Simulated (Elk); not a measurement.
**CrPdO2: which magnetic order is lowest**

Wanted: the moments of CrPdO2 and the energy of each order that was tried.

Calculated with Elk 11.2.3 (patched build); PBE with U = 3.50 eV on Cr d; all-electron APW+lo, Dirac cores, scalar-relativistic bands.

Experimental background.

For PdCrO2, delafossite (NaCl-flux-grown single crystal, zero field, 2 K), “Magnetic structure of the conductive triangular-lattice antiferromagnet PdCrO2” (2014, arxiv:1403.2804) gives, by single-crystal neutron diffraction, magnetic refinement: moment (ordered moment per Cr, 120-degree structure models (3) and (4)) 2.2 μB [model-dependent refined moment; no uncertainty given; coplanar and non-coplanar models …].

Most raw output is cut from this account.

### Step 1. Set-up

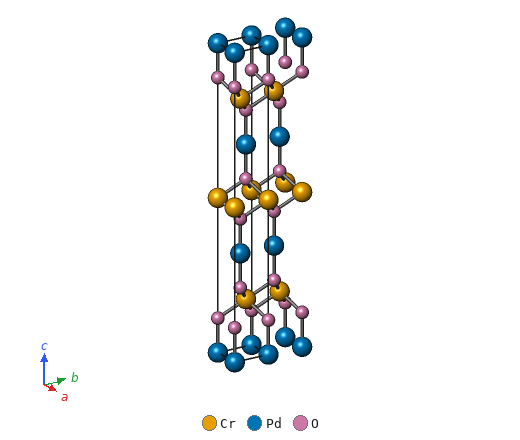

The starting structure, seen slightly off an axis (chromium orange, palladium blue, oxygen pink). 1×2×1 cells are drawn. This picture shows the conventional cell, with its axes. Some periodic images of atoms are drawn too.

The cell comes from a database of computed structures and need not be the stable phase.

### Step 2. Start 1: ferro +

Parallel moments need no larger cell; this start tests for a ferromagnetic state only. A Hubbard U of customary size acts on the open shell; it was not fitted to this crystal.

Moments are seeded by fields in the spheres (the last three columns under atoms), set against the wanted direction and reduced each loop.

elk.in reads:

```
tasks
  0

xctype
  20

rgkmax
  7.0

nempty
  8

swidth
  0.001837

reducebf
  0.6

epsengy
  1e-05

maxscl
  100

lmaxi
  3

lmaxo
  10

lmaxapw
  10

spinpol
  .true.

sppath
  './'

avec
  2.78178322832 1.60606329560 11.37501297425
  -2.78178322832 1.60606329560 11.37501297425
  0.00000000000 -3.21212659139 11.37501297425

atoms
  3
  'Cr.in'
  1
  0.5000000000 0.5000000000 0.5000000000   0.000000 0.000000 -0.300000
  'Pd.in'
  1
  0.0000000000 0.0000000000 0.0000000000   0.000000 0.000000 0.000000
  'O.in'
  2
  0.8886740900 0.8886740900 0.8886740900   0.000000 0.000000 0.000000
  0.1113259100 0.1113259100 0.1113259100   0.000000 0.000000 0.000000

ngridk
  10 10 10

dft+u
  1 1
  1 2 0.128623 0.000000
```

Started as:

```bash
$ OMP_NUM_THREADS=16 elk
```

Run time: 8.4 min. Hardware: 16 threads of Arm Neoverse V1, shared host; peak memory 1.8 GiB.

Spin moment in the muffin-tin sphere by atom:

```
atom  spin moment in the muffin-tin sphere (μB)
 Cr1                                       2.82
 Pd2                                      -0.06
  O3                                      -0.02
  O4                                      -0.02
```

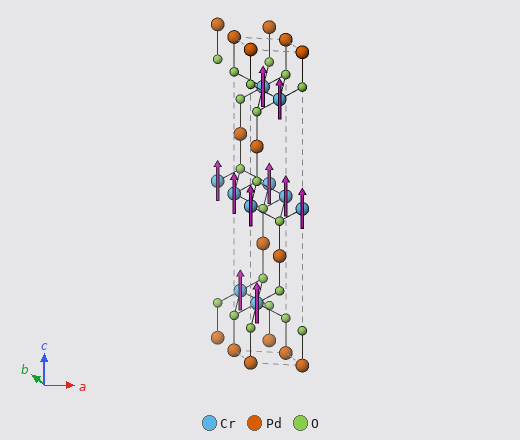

Spin moment in the muffin-tin sphere as arrows, the longest 2.82 μB. Up and down stand for the sign. Arrows give size and sign along the axis of quantisation, drawn up and down the page. 1×2×1 conventional cells are drawn. Some periodic images of atoms are drawn too.

Read from the output:

```yaml
density_of_states_at_the_fermi_level: 1.197 states/eV/cell
moment_between_the_spheres: 0.1555 μB
magnetization: 2.874 μB
final_state: ferromagnetic
```

After 28 cycles the largest moment stands at 2.82 μB.

### Step 3. Start 2: antiferro q=(1/2,1/2,1/2) +-

An opposed order shows whether the pairs that it reverses prefer unlike signs.

This order needs a doubled cell of 8 atoms. Its mesh is chosen so that both cells sample the same points.

elk.in reads:

```
tasks
  0

xctype
  20

rgkmax
  7.0

nempty
  8

swidth
  0.001837

reducebf
  0.6

epsengy
  1e-05

maxscl
  100

lmaxi
  3

lmaxo
  10

lmaxapw
  10

spinpol
  .true.

sppath
  './'

avec
  5.56356645664 3.21212659120 22.75002594850
  0.00000000000 3.21212659120 22.75002594850
  2.78178322832 -1.60606329579 22.75002594850

atoms
  3
  'Cr.in'
  2
  0.7500000000 0.5000000000 0.5000000000   0.000000 0.000000 -0.300000
  0.2500000000 0.5000000000 0.5000000000   0.000000 0.000000 0.300000
  'Pd.in'
  2
  0.0000000000 0.0000000000 0.0000000000   0.000000 0.000000 0.000000
  0.5000000000 0.0000000000 0.0000000000   0.000000 0.000000 0.000000
  'O.in'
  4
  0.5556629550 0.8886740900 0.8886740900   0.000000 0.000000 0.000000
  0.0556629550 0.8886740900 0.8886740900   0.000000 0.000000 0.000000
  0.9443370450 0.1113259100 0.1113259100   0.000000 0.000000 0.000000
  0.4443370450 0.1113259100 0.1113259100   0.000000 0.000000 0.000000

ngridk
  5 10 10

dft+u
  1 1
  1 2 0.128623 0.000000
```

Started as:

```bash
$ OMP_NUM_THREADS=16 elk
```

Run time: 22 min. Hardware: 16 threads; peak memory 3.3 GiB.

Spin moment in the muffin-tin sphere by atom:

```
atom  spin moment in the muffin-tin sphere (μB)
 Cr1                                       2.82
 Cr2                                      -2.82
 Pd3                                       0.00
 Pd4                                       0.00
  O5                                       0.03
  O6                                      -0.03
  O7                                       0.03
  O8                                      -0.03
```

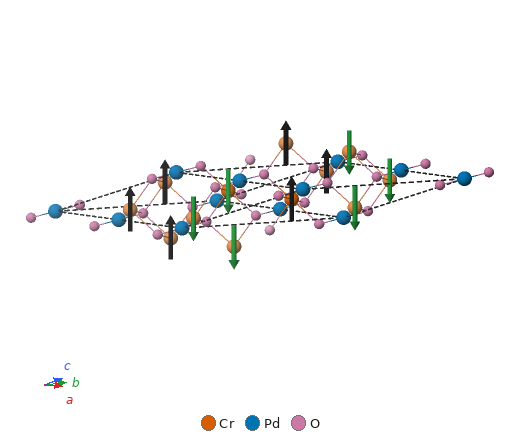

Spin moment in the muffin-tin sphere as arrows, the longest 2.82 μB. Up and down stand for the sign. Arrows give size and sign along the axis of quantisation, drawn up and down the page. The two directions have two colours. Some periodic images of atoms are drawn too.

This step gave:

```
density of states at the Fermi level : 2.898 states/eV/cell
moment between the spheres           : 0 μB
magnetization                        : 0 μB
final state                          : antiferromagnetic
```

It lies 1.61 meV a seeded atom over the first start, and its largest moment is 2.82 μB against 2.82 μB.

### Step 4. Start 3: no spin polarisation

A run without seeds gives the energy of the state without moments.

elk.in reads:

```
tasks
  0

xctype
  20

rgkmax
  7.0

nempty
  8

swidth
  0.001837

epsengy
  1e-05

maxscl
  100

lmaxi
  3

lmaxo
  10

lmaxapw
  10

sppath
  './'

avec
  2.78178322832 1.60606329560 11.37501297425
  -2.78178322832 1.60606329560 11.37501297425
  0.00000000000 -3.21212659139 11.37501297425

atoms
  3
  'Cr.in'
  1
  0.5000000000 0.5000000000 0.5000000000   0.000000 0.000000 0.000000
  'Pd.in'
  1
  0.0000000000 0.0000000000 0.0000000000   0.000000 0.000000 0.000000
  'O.in'
  2
  0.8886740900 0.8886740900 0.8886740900   0.000000 0.000000 0.000000
  0.1113259100 0.1113259100 0.1113259100   0.000000 0.000000 0.000000

ngridk
  10 10 10

dft+u
  1 1
  1 2 0.128623 0.000000
```

Started as:

```bash
$ OMP_NUM_THREADS=16 elk
```

The job ended after 3.2 min (16 threads; peak memory 1.2 GiB; 42 min of CPU time).

This step gave:

| Property | Result |
| --- | --- |
| density of states at the Fermi level | 4.549 states/eV/cell |
| final state | non-magnetic (no spin polarisation) |

It lies 2918 meV a seeded atom over the first start.

### Step 5. Energies of the orders

These are free energies at a smearing of 0.05 eV, so its entropy term is in the differences. They are divided by the number of seeded atoms, so that cells of unlike size compare. Wavevectors q in the names are fractions of the reciprocal vectors of the first run's cell.

Orders:

```
                       start        final state  typed order kept  energy over the lowest (meV a seeded atom)  largest sphere moment (μB)  net moment (μB a primitive cell)  DOS at the Fermi level (states/eV a primitive cell)  mesh matched  CPU time (s)
                     ferro +      ferromagnetic               yes                                           0                       2.822                             2.874                                                1.197           yes          6419
antiferro q=(1/2,1/2,1/2) +-  antiferromagnetic               yes                                       1.614                       2.816                                 0                                                1.449           yes         16431
        no spin polarisation       non-magnetic                 -                                        2918                           0                                 0                                                4.549           yes          2544
```

### Step 6. Summary of results

| Item | Value |
| --- | --- |
| lowest state found | ferromagnetic (typed ferro +) |
| largest site moment | 2.82 μB |
| next state | antiferromagnetic, 1.61 meV a seeded atom higher |
| run without spin seeds, over the lowest | 2918 meV a seeded atom |

The lowest state found is ferromagnetic, reached from the start ferro +, with moments up to 2.82 μB. The two lowest states lie so close that the mesh, the functional or spin–orbit coupling could swap them. Under a U a spinless open shell is left with part-filled orbitals, which the U penalises, so its energy is no clean measure of what the moments gain. Only 3 starts are shown; other collinear patterns, canted and longer-period orders are not. Computed site moments are spin alone, inside the muffin-tin sphere; measured ones also hold the orbital part and what lies outside the sphere, and fluctuations can lower them. The net moment is no whole number, as in a metal, where a U can create or inflate moments that the crystal lacks.

Computed beside measured:

| quantity | measured | PBE with U = 3.50 eV on Cr d |
| --- | --- | --- |
| moment (Cr) (μB) | 2.2 | 2.82 (+28.3 %) |

Measured values from arxiv:1403.2804 (2014).

**Verdict.** The moment is off by +28.3 %. No cell relaxation is part of this session.

[Logs and program files are shortened in this print: banners, set-up blocks, solver, clock and traceback lines can be left out without a mark of their own.]

[Logs are printed without paths, hosts, clocks, repeated set-up lines and the standing remarks that a program may print on its own settings, such as how far it seeks lower states.]

[Hosts, paths, dates, database ids (printed as entryN), source tags and the programs' standing remarks are cut or masked in the printed files.]

[Where a cell is said to come from a database of computed structures, the database is the Materials Project.]
